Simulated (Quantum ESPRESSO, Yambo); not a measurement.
A series of runs on SiO2 (Quartz).

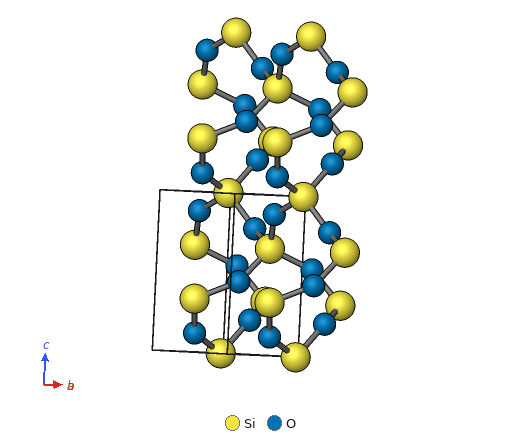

The structure (silicon yellow, oxygen blue). 2×1×2 cells are drawn. Some periodic images of atoms are drawn too.

```xyz
9
Lattice="4.9158 0.0000 0.0000 -2.4579 4.2572 0.0000 0.0000 0.0000 5.4091" Properties=species:S:1:pos:R:3 pbc="T T T"
Si    2.6068    0.0000    1.8030
Si   -1.3034    2.2576    3.6061
Si    1.1545    1.9996    0.0000
O    -0.2994    1.7633    4.7654
O     1.0805    3.1163    1.1594
O    -0.7811    3.6348    2.9624
O     1.6768    0.6224    0.6437
O     2.1585    2.4939    4.2497
O     3.5384    1.1409    2.4467
```

The cell and positions come from the Crystallography Open Database and are kept as given unless a step says otherwise.

Gaps on the mesh. One mesh (3×3×2), Godby-Needs plasmon pole, 281 bands in every cell; hydrostatic strain per length. Fractional positions are the same in all cells, though this structure has free coordinates, so these are clamped-ion slopes. Program: Yambo 5.3.0.

```csv
run,strain (%),LDA gap (eV),G0W0 gap (eV)
-2 %,-2,6.199,9.306
+0 %,0,5.801,8.849
+1 %,1,5.587,8.606
+2 %,2,5.361,8.349
```

Question: Fit the last column against the strain by a parabola and predict the withheld run, -1 % (strain = -1). How good is the prediction?

A parabola y = a + b x + c x² by least squares on 4 rows; the slopes between neighbouring rows, -0.2283, -0.2435 and -0.2561 eV per %, show how far the series bends.

G0W0: 8.849 −0.2390 x −0.0055 x² eV, with an r.m.s. residual of 0.000 eV. It predicts 9.083 eV; the run gave 9.080 eV, a miss of −0.003 eV, 0 % of the range of the series. The prediction is good.

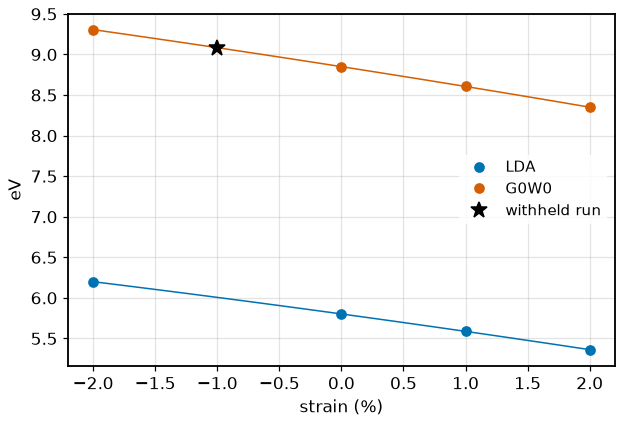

The fit and the withheld run.

At zero strain the slopes are −209 (LDA) and −239 (G0W0) meV per %. A change of 1 % in length is 3 % in volume, so the volume deformation potential of this gap is -7.97 eV in G0W0.

Limits: not at the basis limit; coarse k mesh.

Measured cost of this study's runs, whether or not they are used above (LDA, SiO2, 9 atoms, cutoff 72 Ry), on shared hosts:

| program | run | k-mesh | bands | hardware | runs | wall time |
| --- | --- | --- | --- | --- | --- | --- |
| Quantum ESPRESSO's pw.x | SCF | 6×6×4 | – | 4 MPI ranks of Arm Neoverse V1 | 5 | 68 to 96 s each |
| Quantum ESPRESSO's pw.x | states at fixed density | 3×3×2 | 281 | 4 MPI ranks of Arm Neoverse V1 | 5 | 54 to 64 s each |

Each time is that of one step. Some steps read the files of earlier runs, which need not all be listed here.

[Paths, hosts, dates, memory and timing lines, banners, echoed tables and standing remarks are left out of the program output.]

[Logs are printed without paths, hosts, clocks, repeated set-up lines and the standing remarks that a program may print on its own settings, such as how far it seeks lower states.]

[Runs of the session that timed out or met a known fault of the program may be left out.]

[Hosts, paths, dates, database ids (printed as entryN), source tags and the programs' standing remarks are cut or masked in the printed files.]

[This study's Quantum ESPRESSO runs used version 7.5.]
